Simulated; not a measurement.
**Single-point calculation, with input and output: GaP**

GaP (C222₁, 4 atoms in the cell), computed with DFT LDA, scalar-relativistic, plane waves, PAW, no spin polarisation.

The structure derives from an entry of the Crystallography Open Database. Figures and captions count atoms from 1; the log counts them from 0 in places.

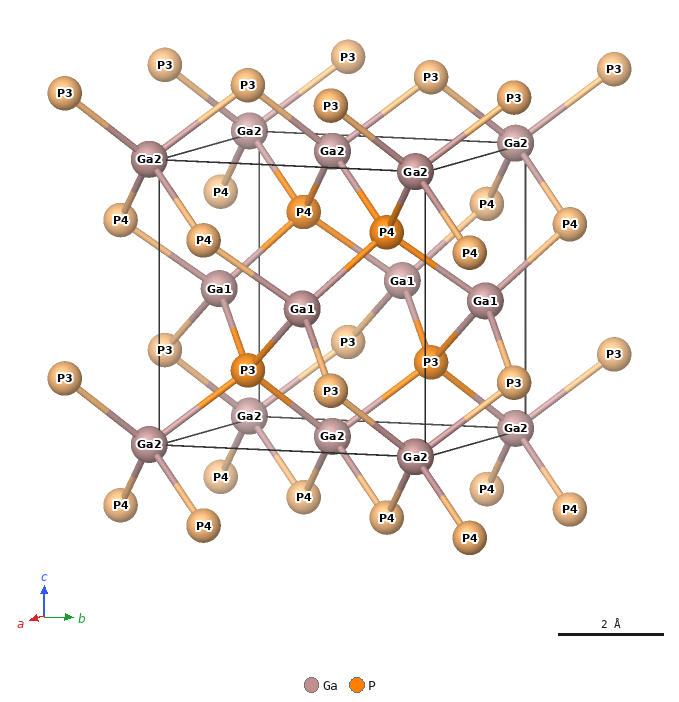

**Figure 1.** The structure (ball-and-stick view of the cell 2 times as large as that of the calculation, set on its symmetry axes, seen slightly off an axis; neighbours outside the cell are drawn fainter; atoms are numbered from 1 in the order of the input). Near neighbours in the crystal (not all of them lie inside the picture): Ga has 4 P at 2.31 to 2.39 Å; P has 4 Ga at 2.31 to 2.39 Å.

### Input
```yaml
crystal:
  lattice:
    - [0.0, -2.56976325, -2.7585935402]
    - [0.0, 2.56976325, -2.7585935402]
    - [5.5171870802, 0.0, 0.0]
  atoms:
    - { symbol: Ga, position: [0.5372266414, 0.5372266414, 0.5] }
    - { symbol: Ga, position: [-0.0372266414, -0.0372266414, 0.0] }
    - { symbol: P, position: [1.0286028542, 0.4713971458, 0.25] }
    - { symbol: P, position: [0.4713971458, 0.0286028542, 0.75] }
basis:
  ecutwfc: 420
kpoints:
  mp_grid: { grid: [8, 8, 6] }
hamiltonian:
  xc: lda
scf:
  occupations: { method: gaussian, width: 0.05 }
output:
  forces: true
  stress: true
  eigenvalues: true
  write_density: true
  write_potential: true
  elf: true
  volumetric_format: npy
```

Hardware: 1 thread of Intel Xeon @ 2.90GHz (Ice Lake), 32 GiB of memory available, shared host.

Run as:
```bash
dft run input.yaml --threads 1 --pin off --max-ram 2048MiB --backend cpu --events-out ev --progress --plain --runs-dir out
```

### What the program printed
```
Engine: dft, x86_64-unknown-linux-gnu
Pseudopotentials: kind: paw
Pseudopotential: Ga, paw, valence charge 13, recommended cutoff 420 eV (normal), Ga.paw
Pseudopotential: P, paw, valence charge 5, recommended cutoff 420 eV (normal), P.paw
Functional definition: SPW92
  exchange = slater_x
  correlation = pw_c
Crystal: 4 atoms, lattice volume = 78.222 Å³
Basis set: ecut = 420 eV, 1543 PW (Γ)
Bands: 22, of which v1, the nominal top of the filled ones, is band 18 counted from 1 (17 counted from 0)
Symmetry: 4 space group operations
Space group: C2221 (ITA 20), of the structure as read, at distance tolerance 4.3e-5 Å
k-points: 84 of 384 (time reversal used)
Non-local potential: Ga, projectors of the file, l = 0: 2, l = 1: 2, l = 2: 3, l = 3: 1
Non-local potential: P, projectors of the file, l = 0: 2, l = 1: 2, l = 2: 2
PAW form: soft (Blöchl's): semilocal exchange-correlation on the pseudo side does not see the compensation charge
PAW frozen core: Ga, regenerated for the run's functional, and the local potential with it (the file was generated under x = pbe(κ = 0.804, μ = 0.2195149727645171), c = pbe(β = 0.06672455060314922))
PAW frozen core: P, regenerated for the run's functional, and the local potential with it (the file was generated under x = pbe(κ = 0.804, μ = 0.2195149727645171), c = pbe(β = 0.06672455060314922))
PAW one-centre angular grid: Ga, 590 points (default); XC on 64 Gauss nodes
PAW one-centre angular grid: P, 110 points (default); XC on 64 Gauss nodes
Initial density: superposition of atomic densities (neutral atoms: chi_scale 0, normalization atom), corrected by the library's trained network
Initial wavefunctions: pseudopotential atomic-orbital guess
Functional: x = slater, c = lda
SCF iter   1: F=—  HF=-8867.354164 eV  |F-HF|=—  |Δ(HF+E_count)|=         —  Δρ=6.50e-3  dr2=2.96e-2  ethr=1.77e-3  ⟨swp⟩=6.4  Hψ=9490  notcnv=0
preconditioner: auto → Resta (q_TF=auto, 2.397 Å⁻¹)  ε∞=4.3  [insulator: Δε(μ)=0.741 eV  Ē_g=13.934 eV  σ=0.050 eV  W_gap=1.00  n_scr=18 (ndim 8)  ℏωp=25.2 eV  f_vac=0.003  D(μ)=0.00/eV (n_scr^D=0)  ε∞_Penn≈4.3]
SCF iter   2: F=—  HF=-8867.343413 eV  |F-HF|=—  |Δ(HF+E_count)|=   1.08e-2  Δρ=3.38e-3  dr2=6.25e-3  ethr=8.21e-5  ⟨swp⟩=2.0  Hψ=3040  notcnv=0
SCF iter   3: F=—  HF=-8867.341865 eV  |F-HF|=—  |Δ(HF+E_count)|=   1.55e-3  Δρ=6.52e-4  dr2=2.90e-4  ethr=1.74e-5  ⟨swp⟩=2.9  Hψ=3454  notcnv=0
SCF iter   4: F=—  HF=-8867.341734 eV  |F-HF|=—  |Δ(HF+E_count)|=   1.31e-4  Δρ=2.68e-4  dr2=4.82e-5  ethr=8.06e-7  ⟨swp⟩=2.0  Hψ=3368  notcnv=0
SCF iter   5: F=—  HF=-8867.341709 eV  |F-HF|=—  |Δ(HF+E_count)|=   2.50e-5  Δρ=8.46e-5  dr2=7.30e-6  ethr=1.34e-7  ⟨swp⟩=2.1  Hψ=2999  notcnv=0
SCF iter   6: F=—  HF=-8867.341710 eV  |F-HF|=—  |Δ(HF+E_count)|=   3.03e-7  Δρ=1.64e-5  dr2=3.06e-7  ethr=2.03e-8  ⟨swp⟩=2.7  Hψ=3432  notcnv=0
SCF iter   7: F=-8867.341710 eV  HF=-8867.341710 eV  |F-HF|=5.51e-9  |Δ(HF+E_count)|=   6.75e-8  Δρ=2.85e-6  dr2=6.11e-9  ethr=2.78e-10  ⟨swp⟩=10.8  Hψ=13060  notcnv=0
SCF 1 converged in 7 iterations: F = -8867.341710 eV  dr2 = 6.11e-9
  greatest PAW one-centre occupation: 0.994 electrons in one spin orbital (limit 2), on the Ga atom at site 0 (counted from 0), in its partial waves of l = 2
SCF converged after 7 iterations
Free energy (F): -8867.341710 eV
Harris-Foulkes:  -8867.341710 eV  (|F-HF|=5.51e-9)
Internal energy: -8867.341710 eV  (E = F + TS)
E sigma→0 (E₀):  -8867.341710 eV
Fermi energy:    7.813961 eV
--- Per-component energies (eV) ---
  E_band       = -115.372862
  E_kinetic    = 374.721135
  E_local      = -4355.021740  (includes V_loc(G=0)·N_el)
  E_nonlocal   = 923.968508
  E_hartree    = 2012.476269
  E_xc         = -261.005196
  E_vxc        = -240.278080  (∫ρ·V_xc dr)
  E_paw        = -4905.449091  (= ΣΔE_a)
  E_vpaw       = -843.718997  (= ΣTr[D̂ρ^β])
  E_aug_tail   = -0.000232  (compensation charges beyond the density's cutoff)
  E_ewald      = -2660.723024
  E_core_change = 3.691663  (= ΣΔE_core)
  E_smearing   = -0.000000  (= −TS)
  E_closure    = 0.000000  (closes the sum)
  Σ components = -8867.341710   (vs F -8867.341710, Δ=0.00e0)
--- Forces (eV/Å), atoms counted from 1 ---
  atom   1  Ga     0.00000000     0.00000000     0.63725284
  atom   2  Ga     0.00000000     0.00000000    -0.63725284
  atom   3  P      0.00000000     0.01404984    -0.00000000
  atom   4  P      0.00000000    -0.01404984     0.00000000
  max |Σ_I F_I| component: 9.71e-17 eV/Å
--- Stress (GPa, compression-positive) ---
       -2.001930       0.000000       0.000000
        0.000000       2.743607       0.000000
        0.000000       0.000000      -2.422497
  P = ⅓ Tr σ = -0.5603 GPa (-5.603 kbar)
--- Band table (eV; the first three rows and the last of 84) ---
  k-point 0: bands = ["-7.5709", "-7.4663", "-7.4651", "-7.4533", "-7.4092", "-7.3928", "-7.3873", "-7.3633", "-7.3575", "-7.3437", "-5.4390", "-2.4247", "0.1743", "4.6119", "4.7949", "7.1139", "7.2089", "7.4188", "8.7951", "9.0565", "9.3220", "11.1312"]
  k-point 1: bands = ["-7.5668", "-7.4785", "-7.4609", "-7.4496", "-7.4088", "-7.3939", "-7.3896", "-7.3615", "-7.3575", "-7.3446", "-5.3207", "-2.8767", "0.7708", "4.7256", "4.9017", "6.3315", "6.8497", "7.0885", "8.9188", "9.3993", "9.8662", "10.9117"]
  k-point 2: bands = ["-7.5543", "-7.5059", "-7.4468", "-7.4394", "-7.4143", "-7.4087", "-7.3815", "-7.3638", "-7.3549", "-7.3471", "-4.9721", "-3.6772", "1.9949", "4.8125", "5.0961", "5.2905", "6.2563", "6.4149", "9.1469", "9.9137", "10.1499", "10.9074"]
  k-point 83: bands = ["-7.5671", "-7.5671", "-7.4258", "-7.4258", "-7.3968", "-7.3968", "-7.3789", "-7.3789", "-7.3431", "-7.3431", "-2.1616", "-2.1616", "0.6168", "0.6168", "3.5347", "3.5347", "3.7170", "3.7170", "11.1543", "11.1543", "12.1536", "12.1536"]
```

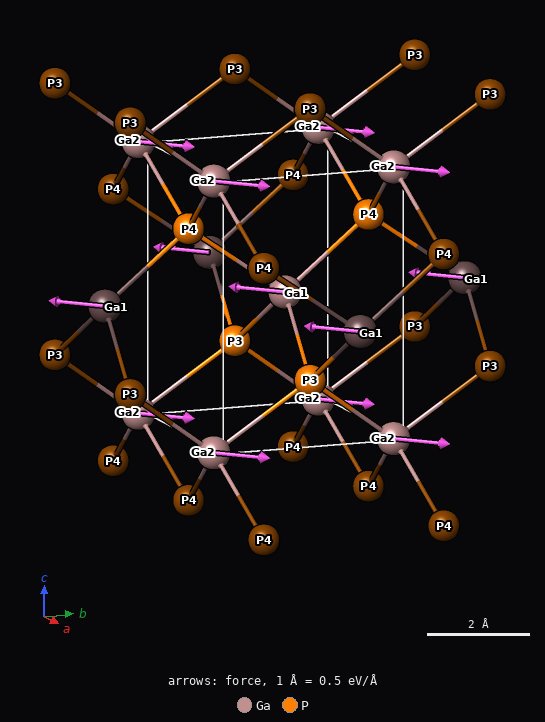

**Figure 2.** Forces on the atoms as pink arrows (ball-and-stick view of the cell of the calculation, seen slightly off an axis; neighbours outside the cell are drawn fainter; atoms are numbered from 1 in the order of the input); the smallest are left out. The largest act on Ga1, Ga2 (0.64 eV/Å). The geometry is not a stationary point of this energy.

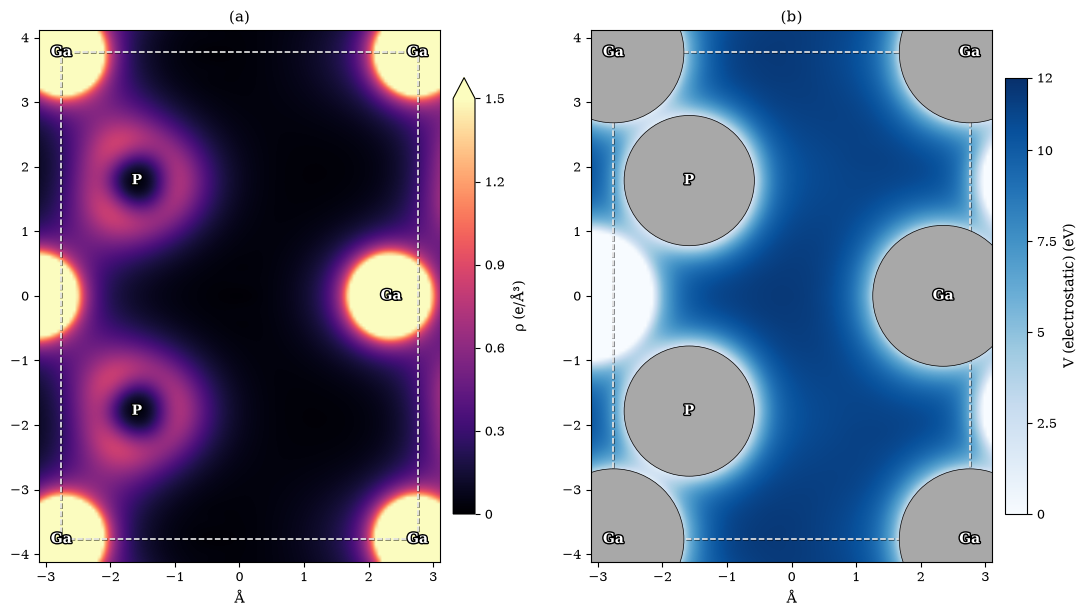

**Figure 3.** (a) valence charge density (pseudo); (b) electrostatic potential energy of an electron on the (101) plane of the conventional cell. Grey discs, where drawn, cover atomic cores. The section cuts through Ga and P sites. Ga–P (2.31 Å): ρ is about 0.59 e/Å³ halfway. Away from the nuclei the density in this plane falls to 0.02 e/Å³ at its lowest. Outside the cores the potential energy rises away from the atoms and is highest about 2.3 Å from the nearest atoms; outside the discs it spans about 11 eV, and its zero is arbitrary. Core electrons are frozen (PAW), so the fields are smoothed inside the atomic spheres.

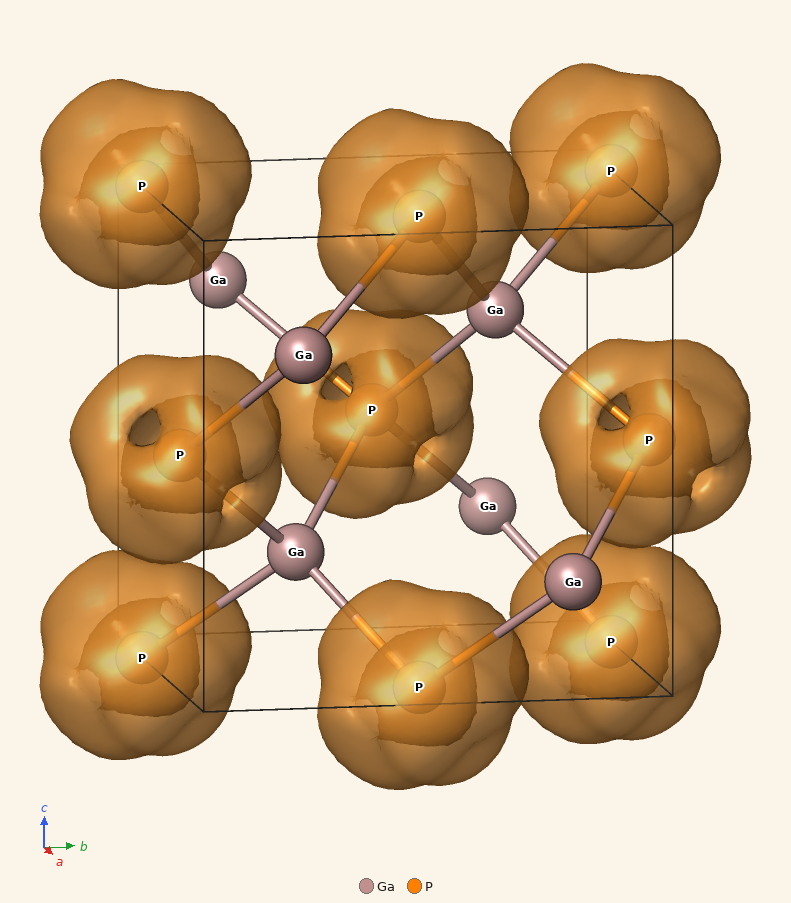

**Figure 4.** Isosurface of the ELF at 0.7 (orange), seen slightly off an axis. Only the valence region is drawn (cores and ρ < 0.01 e/Å³ removed). Sticks mark near contacts. The outline is the cell set on symmetry axes. Profiles from the grid: Ga–P (2.31 Å): the ELF is about 0.75 at the midpoint. Ga–P (2.39 Å): the ELF is about 0.75 at the midpoint.

### Summary

| quantity | value |
| --- | --- |
| outcome | converged |
| space group (tolerance 0.01 Å) | C222₁ (20) |
| electrons treated | 36 |
| free energy | −8867.3417 eV |
| Fermi energy | 7.814 eV |
| gap on the k-point mesh | 0.79 eV |
| pressure | −0.56 GPa |
| largest force (length of the vector) | 0.637 eV/Å |
| wall time | 12 s |
| peak memory | 0.44 GiB |
